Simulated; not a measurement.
# Al2Cu: exchanged sites, part 2 of 4

The task, for Al2Cu: exchange atoms between two sublattices and find what the disorder costs.

DFT PBE, scalar-relativistic, plane waves, PAW. The steps go on from the part before.

## Step 4: The log goes on: Al and Cu exchanged on 3 pairs of sites drawn at random in a supercell of the crystal

Output, continued:

```text
preconditioner: auto → Resta (q_TF=auto, 2.433 Å⁻¹)  ε∞=11.9  [insulator: Δε(μ)=0.280 eV  Ē_g=6.567 eV  σ=0.100 eV  W_gap=0.95  n_scr=92 (ndim 8)  ℏωp=21.7 eV  f_vac=0.000  D(μ)=0.85/eV (n_scr^D=0)  ε∞_Penn≈11.9]
SCF iter   2: F=—  HF=-61602.918665 eV  |F-HF|=—  |Δ(HF+E_count)|=   1.53e-4  Δρ=4.33e-5  dr2=1.72e-7  ethr=3.62e-10  ⟨swp⟩=2.0  Hψ=832  notcnv=0
SCF iter   3: F=—  HF=-61602.918707 eV  |F-HF|=—  |Δ(HF+E_count)|=   4.22e-5  Δρ=8.99e-6  dr2=4.79e-8  ethr=8.61e-11  ⟨swp⟩=2.0  Hψ=642  notcnv=0
iter 4 did not close the SCF: its close was put off for the readings that it lacked (scf_convergence_deferred on its scf_iter line)
SCF iter   4: F=-61602.918709 eV  HF=-61602.918709 eV  |F-HF|=1.25e-9  |Δ(HF+E_count)|=   1.47e-6  Δρ=4.91e-7  dr2=1.23e-9  ethr=2.39e-11  ⟨swp⟩=2.0  Hψ=812  notcnv=0
iter 5 did not close the SCF: its close was put off for the readings that it lacked (scf_convergence_deferred on its scf_iter line)
SCF iter   5: F=-61602.918709 eV  HF=-61602.918709 eV  |F-HF|=1.75e-10  |Δ(HF+E_count)|=   1.40e-9  Δρ=3.38e-7  dr2=4.07e-10  ethr=1.00e-12  ⟨swp⟩=2.5  Hψ=770  notcnv=0
SCF iter   6: F=-61602.918709 eV  HF=-61602.918709 eV  |F-HF|=5.82e-11  |Δ(HF+E_count)|=  1.16e-10  Δρ=1.78e-7  dr2=8.81e-11  ethr=1.00e-12  ⟨swp⟩=4.0  Hψ=1610  notcnv=0
SCF 15 converged in 6 iterations: F = -61602.918709 eV  dr2 = 8.81e-11
relax step  15: F+E_penalty+E_count = -61602.91870880 eV  Δ(F+E_penalty+E_count) = -2.194e-5 eV  max|allowed force component| = 6.731e-3 eV/Å  Δτ_max = 0.0000 Å  P = +0.007 GPa  Ω = 397.835 Å³  stress off target by 2.56e-2 GPa  SCF on the basis re-selected at this cell (its energy is not comparable with the rows above)  (6 SCF iters)
basis re-selected at this cell: Δ(F+E_penalty+E_count) = -2.194e-5 eV, ΔP = +0.000 GPa vs the last step (what re-selecting the basis moved, of the pressure what is left beyond the Pulay correction that the steps carried, after the strain that the cell walked since its last selection, with what the two solves' SCF thresholds leave and, on support functions, any second-order correction that the steps lacked; it is no measure of the basis error at this ecutwfc). This SCF's stress stands 2.56e-2 GPa from its target on what of the cell is left free (relax.cell.stress_tol is 3.00e-1 GPa) and its largest allowed force component is 6.73e-3 eV/Å (relax.f_tol is 4.00e-2 eV/Å): within both
SCF converged after 6 iterations
Free energy (F): -61602.918709 eV
Harris-Foulkes:  -61602.918709 eV  (|F-HF|=5.82e-11)
Internal energy: -61602.914445 eV  (E = F + TS)
E sigma→0 (E₀):  -61602.916577 eV
Entropy (-TS):   -0.004264 eV (-0.178 meV/atom)
Fermi energy:    8.972052 eV
--- Per-component energies (eV) ---
  E_band       = -3972.634506
  E_kinetic    = 2754.647001
  E_local      = -52890.507802  (includes V_loc(G=0)·N_el)
  E_nonlocal   = 3246.944358
  E_hartree    = 23960.918426
  E_xc         = -1351.279903
  E_vxc        = -1386.670347  (∫ρ·V_xc dr)
  E_paw        = -20750.679069  (= ΣΔE_a)
  E_vpaw       = -3618.885719  (= ΣTr[D̂ρ^β])
  E_aug_tail   = 0.002211  (compensation charges beyond the density's cutoff)
  E_ewald      = -16572.959666
  E_smearing   = -0.004264  (= −TS)
  E_closure    = 0.000000  (closes the sum)
  Σ components = -61602.918709   (vs F -61602.918709, Δ=0.00e0)
--- Forces (eV/Å), atoms counted from 1 ---
  atom   1  Al     0.00096171     0.00243055     0.00051984
  atom   2  Al     0.00035654    -0.00195776    -0.00191592
  atom   3  Cu    -0.00025221    -0.00132347    -0.00084087
  atom   4  Al     0.00049738     0.00095461    -0.00076843
  atom   5  Al     0.00032841     0.00320111    -0.00112344
  atom   6  Al     0.00042806     0.00036897     0.00060139
  atom   7  Al     0.00022337    -0.00085568    -0.00023262
  atom   8  Cu     0.00054861    -0.00202965     0.00193630
  atom   9  Cu     0.00161203     0.00321044     0.00164912
  atom  10  Al    -0.00298067    -0.00023959     0.00288830
  atom  11  Al     0.00260936    -0.00019841    -0.00288948
  atom  12  Al    -0.00088735     0.00091452    -0.00421968
  atom  13  Al     0.00005757    -0.00145598     0.00170988
  atom  14  Al     0.00145203    -0.00140992     0.00348564
  atom  15  Al    -0.00003113    -0.00191091     0.00263810
  atom  16  Al     0.00041017    -0.00112714    -0.00575479
  atom  17  Cu     0.00098288    -0.00027742    -0.00260748
  atom  18  Al     0.00226313     0.00326556    -0.00264463
  atom  19  Al    -0.00316107     0.00050353     0.00673055
  atom  20  Cu     0.00039545    -0.00009045     0.00073807
  atom  21  Al     0.00010731    -0.00159352     0.00084700
  atom  22  Cu    -0.00209544    -0.00057234    -0.00297960
  atom  23  Cu    -0.00251030    -0.00034596     0.00000398
  atom  24  Cu    -0.00131658     0.00053941     0.00222840
  max |Σ_I F_I| component: 6.86e-7 eV/Å
--- Stress (GPa, compression-positive) ---
        0.018377      -0.001592      -0.001998
       -0.001592       0.025208       0.000951
       -0.001998       0.000951      -0.022545
  P = ⅓ Tr σ = 0.0070 GPa (0.070 kbar)
--- Band table (eV) ---
  k-point 0: bands = ["-104.9880", "-104.9312", "-104.9012", "-104.7302", "-104.5009", "-104.2990", "-104.1966", "-103.8320", "-62.3863", "-62.3670", "-62.3428", "-62.3102", "-62.2916", "-62.2597", "-62.2528", "-62.2032", "-62.1937", "-62.1483", "-62.0846", "-62.0100", "-61.9239", "-61.8571", "-61.7913", "-61.7064", "-61.6526", "-61.6519", "-61.6299", "-61.5748", "-61.4590", "-61.2779", "-61.1902", "-61.1368", "-0.0320", "0.0596", "0.1507", "0.3263", "1.6573", "1.7582", "1.8509", "1.9866", "3.5261", "3.6011", "3.9153", "3.9760", "4.0045", "4.1083", "4.1555", "4.1847", "4.2867", "4.3335", "4.3958", "4.4406", "4.5034", "4.5190", "4.5324", "4.5739", "4.6732", "4.7082", "4.7327", "4.7763", "4.8064", "4.8397", "4.8549", "4.8954", "4.9462", "4.9823", "5.0337", "5.1132", "5.1418", "5.2224", "5.2622", "5.3156", "5.3744", "5.4700", "5.5705", "5.6168", "5.6609", "5.7439", "5.7817", "5.8561", "5.8844", "5.9113", "5.9873", "6.0678", "6.1322", "6.2382", "6.3080", "6.3817", "6.7273", "6.7462", "6.8519", "6.8909", "6.9350", "7.0822", "7.1591", "7.2940", "7.3304", "7.4491", "7.6526", "7.7339", "9.2826", "9.2972", "9.5112", "9.6748", "9.9942", "10.3648", "10.5962", "10.8238", "11.0298", "11.3197", "11.4856", "11.6341", "11.7349", "11.7800", "11.9544", "12.0207", "12.1321", "12.1890", "12.3765", "12.5495", "13.5524", "13.6625", "13.9806", "14.3211"]
  k-point 1: bands = ["-104.9880", "-104.9312", "-104.9012", "-104.7302", "-104.5009", "-104.2990", "-104.1966", "-103.8320", "-62.3863", "-62.3670", "-62.3428", "-62.3102", "-62.2916", "-62.2597", "-62.2528", "-62.2032", "-62.1937", "-62.1483", "-62.0846", "-62.0100", "-61.9239", "-61.8571", "-61.7913", "-61.7064", "-61.6526", "-61.6519", "-61.6299", "-61.5748", "-61.4590", "-61.2779", "-61.1902", "-61.1368", "-0.6740", "0.0945", "0.3570", "1.4239", "1.5805", "1.9229", "2.3352", "2.4726", "2.4955", "2.8420", "3.1115", "3.6065", "3.6626", "4.0640", "4.1876", "4.2390", "4.3415", "4.4073", "4.4291", "4.4832", "4.5201", "4.5514", "4.5739", "4.6120", "4.6236", "4.7082", "4.7383", "4.7736", "4.8157", "4.8751", "4.8885", "4.9389", "4.9401", "4.9683", "4.9945", "5.0668", "5.1296", "5.2156", "5.2614", "5.3078", "5.3612", "5.4539", "5.4865", "5.5330", "5.6120", "5.6746", "5.6975", "5.7949", "5.8875", "5.9212", "5.9820", "6.0378", "6.0730", "6.2237", "6.3335", "6.3771", "6.4421", "6.4806", "7.1905", "7.3210", "7.4314", "7.6356", "7.6963", "7.7307", "7.9445", "8.1728", "8.2139", "8.3389", "8.6621", "8.8336", "9.3470", "9.8487", "9.9519", "10.2394", "10.3464", "10.5226", "10.7047", "10.7692", "11.1445", "11.2537", "11.4054", "11.5672", "11.8728", "12.0367", "12.1682", "12.4674", "13.0547", "13.4799", "13.5713", "13.8294", "13.9310", "13.9981"]
  k-point 2: bands = ["-104.9880", "-104.9312", "-104.9012", "-104.7302", "-104.5009", "-104.2990", "-104.1966", "-103.8320", "-62.3863", "-62.3670", "-62.3428", "-62.3102", "-62.2916", "-62.2597", "-62.2528", "-62.2032", "-62.1937", "-62.1483", "-62.0846", "-62.0099", "-61.9239", "-61.8571", "-61.7913", "-61.7064", "-61.6526", "-61.6519", "-61.6299", "-61.5748", "-61.4590", "-61.2779", "-61.1902", "-61.1368", "-0.6833", "0.0749", "0.3173", "1.5487", "1.6610", "1.9473", "2.1008", "2.4778", "2.6128", "2.8862", "3.1779", "3.6731", "3.7598", "3.8622", "3.9583", "4.2403", "4.4034", "4.4449", "4.4559", "4.4852", "4.5320", "4.5570", "4.5954", "4.6432", "4.6623", "4.6872", "4.7308", "4.7696", "4.7824", "4.8411", "4.8848", "4.9102", "4.9546", "5.0039", "5.0504", "5.0829", "5.1265", "5.2209", "5.2417", "5.3197", "5.3476", "5.3808", "5.4485", "5.5711", "5.6736", "5.6995", "5.7262", "5.7556", "5.8295", "5.9005", "5.9949", "6.0326", "6.1172", "6.1704", "6.2518", "6.3025", "6.4791", "6.5427", "7.1474", "7.1969", "7.2927", "7.3753", "7.6095", "7.7864", "7.9295", "8.0703", "8.1624", "8.4562", "8.5362", "9.2707", "9.6571", "9.8902", "10.1055", "10.2614", "10.3907", "10.5292", "10.7587", "10.9354", "10.9728", "11.3164", "11.5277", "11.6253", "11.9236", "12.1791", "12.3101", "12.6881", "12.8952", "13.4484", "13.5952", "13.7663", "13.9207", "14.0381"]
  k-point 3: bands = ["-104.9880", "-104.9312", "-104.9012", "-104.7302", "-104.5009", "-104.2990", "-104.1966", "-103.8320", "-62.3863", "-62.3670", "-62.3428", "-62.3102", "-62.2916", "-62.2597", "-62.2528", "-62.2032", "-62.1937", "-62.1483", "-62.0846", "-62.0099", "-61.9239", "-61.8571", "-61.7913", "-61.7064", "-61.6526", "-61.6519", "-61.6299", "-61.5748", "-61.4590", "-61.2779", "-61.1902", "-61.1368", "-1.0337", "0.6758", "1.0310", "1.1602", "1.2465", "1.4114", "2.6556", "2.8978", "2.9452", "3.0474", "3.1061", "3.2795", "3.6182", "3.7297", "3.7648", "3.9277", "4.2081", "4.2625", "4.3311", "4.4521", "4.4770", "4.5343", "4.5434", "4.5650", "4.6299", "4.6510", "4.7304", "4.7553", "4.8312", "4.8496", "4.8865", "4.9345", "4.9682", "4.9940", "5.0644", "5.0850", "5.1256", "5.1664", "5.2027", "5.2598", "5.3805", "5.4234", "5.5027", "5.5992", "5.6477", "5.6910", "5.7159", "5.8180", "5.8615", "5.9107", "5.9719", "6.0391", "6.0565", "6.1442", "6.2162", "6.2905", "6.3857", "6.4292", "6.5599", "7.0916", "7.3098", "7.4002", "7.5217", "7.7712", "8.1637", "9.1141", "9.1676", "9.4115", "9.6045", "9.7272", "9.8291", "10.0050", "10.0541", "10.3312", "10.4360", "10.6484", "10.7672", "11.0033", "11.0190", "11.1930", "11.6556", "11.9038", "12.0283", "12.2261", "12.2749", "12.4233", "12.5271", "12.5587", "12.7377", "12.7828", "13.0288", "13.1756"]
--- Relaxed structure (13 steps of the walk, 12 accepted, 2 SCFs on fresh bases) ---
  F+E_penalty+E_count = -61602.91870880 eV   max|allowed force component| = 6.731e-3 eV/Å   (the final SCF, on the basis selected at the relaxed cell)
  cell:  # Å, volume = 397.8347 Å³
    - [-3.901601250026101, -3.9847566522539273, 6.389374531738523]
    - [-3.911567261237592, 3.9823107340666315, -6.398152030265355]
    - [3.8991553318388052, -3.9800308110521723, -6.387762210216402]
  atoms:
    - { symbol: Al, position: [0.250005477236023, 0.31306077038436275, 0.09943062366245715] }
    - { symbol: Al, position: [0.7687768574975535, 0.38761314675182545, 0.1157752384432087] }
    - { symbol: Cu, position: [0.2322811373429169, 0.826089982964592, 0.10242269332766385] }
    - { symbol: Al, position: [0.7834130105839846, 0.8953807741677606, 0.15552837474808565] }
    - { symbol: Al, position: [0.2726448881251105, 0.4419359146283275, 0.6866567855579262] }
    - { symbol: Al, position: [0.720146518094397, 0.3306093246585321, 0.5718439971844187] }
    - { symbol: Al, position: [0.2270603117856847, 0.8897890595818434, 0.6133811316614932] }
    - { symbol: Cu, position: [0.7347925148390263, 0.8777985179284188, 0.6303859608477569] }
    - { symbol: Cu, position: [0.2622002483164471, 0.11237668355675665, 0.35483693258863463] }
    - { symbol: Al, position: [0.7510279853957885, 0.0998530411091291, 0.3836818569400348] }
    - { symbol: Al, position: [0.2938007675448125, 0.7025514425923869, 0.4320535061694194] }
    - { symbol: Al, position: [0.7395800980807442, 0.5758778180357201, 0.3397720864194677] }
    - { symbol: Al, position: [0.19519141193742956, 0.07086149986582008, 0.846842929583088] }
    - { symbol: Al, position: [0.7665044304862169, 0.16181688856090812, 0.8928302598678132] }
    - { symbol: Al, position: [0.21875395526648408, 0.6276132358880151, 0.8826693818447762] }
    - { symbol: Al, position: [0.7862600194613698, 0.7035524854030674, 0.8922607376475888] }
    - { symbol: Cu, position: [0.4945057438579423, 0.20306891126235305, 0.2116954359735377] }
    - { symbol: Al, position: [0.10568051379549079, 0.30413304631122967, 0.3173488561043621] }
    - { symbol: Al, position: [0.4886925055363625, 0.6976318347072943, 0.2802273498821516] }
    - { symbol: Cu, position: [0.9996314200140316, 0.7525689360072992, 0.2424032093654053] }
    - { symbol: Al, position: [0.48301955632847166, 0.2955394457798719, 0.7026750090904008] }
    - { symbol: Cu, position: [0.9856598240793101, 0.2412885805428132, 0.751091941354908] }
    - { symbol: Cu, position: [0.51172165411998, 0.8006175313295916, 0.7922219020945378] }
    - { symbol: Cu, position: [0.9205752454744208, 0.6998541400820804, 0.6937814393408626] }
```

It took 3.1 min on 4 threads of Arm Neoverse V1, shared host; peak memory 1.2 GiB.

The steps of the relaxation:

```csv
step,energy from step 1 (eV/cell),largest force component (eV/Å),pressure (GPa),volume (Å³)
1,0.0000,1.5094,4.99,386.78
2,-1.1547,0.6952,1.11,400.71
3,-1.9306,0.4642,0.42,402.33
4,-2.2620,0.2607,0.25,403.46
5,-2.3655,0.1904,0.05,403.78
6,-2.5781,0.1751,-0.31,403.81
7,-2.6732,0.1064,-0.29,401.43
8,-2.7437,0.0796,-0.15,400.05
9,-2.7598,0.1768,-0.20,398.30
10x,-2.2392,0.4641,0.06,396.37
11,-2.7998,0.0788,-0.04,397.58
12,-2.8043,0.0128,-0.04,397.62
13,-2.8334,0.0132,0.09,397.62
14,-2.8347,0.0067,0.01,397.83
15,-2.8348,0.0067,0.01,397.83
```

Step 1 is the start. Steps 13, 15 repeat the geometry before on a plane-wave basis chosen anew for that cell, so the energy can jump there without any move; the table keeps such jumps. 1 step was tried and not accepted (10; marked x where the table lists them).

| input's cell | before | after | change |
| --- | --- | --- | --- |
| a (Å) | 8.178 | 8.481 | +3.7 % |
| b (Å) | 8.178 | 8.491 | +3.8 % |
| c (Å) | 8.178 | 8.476 | +3.6 % |
| α (°) | 90.01 | 82.20 | -7.81° |
| β (°) | 120.00 | 123.97 | +3.97° |
| γ (°) | 120.00 | 125.18 | +5.18° |
| volume (Å³/atom) | 16.12 | 16.58 | +2.9 % |

Largest move: Al5, 0.70 Å, apart from the change of the cell.

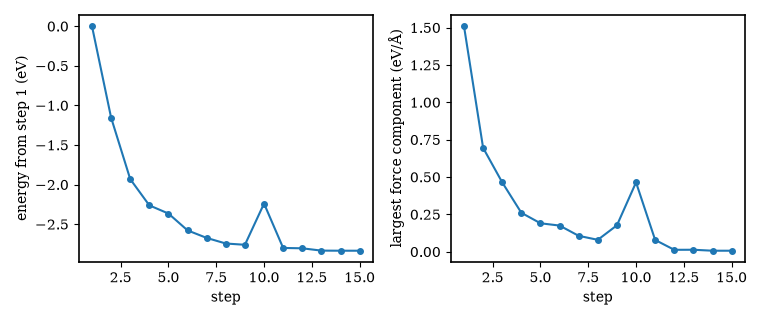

How energy and force went from step to step.

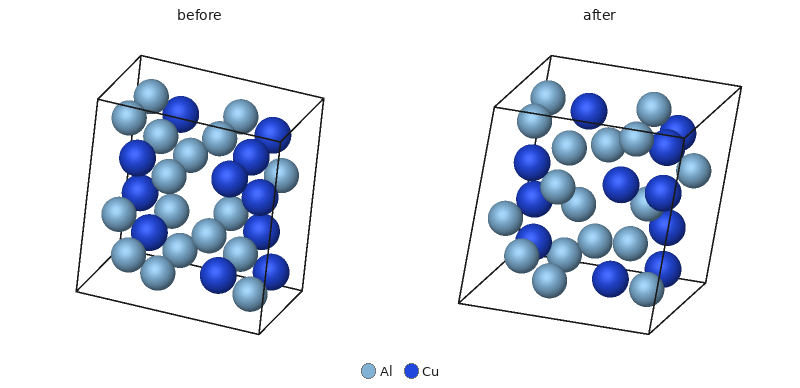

Before and after, at one scale, seen slightly off an axis. One cell is drawn; atoms on the faces stand again on the opposite ones.

(Part 2 of 4 ends here.)
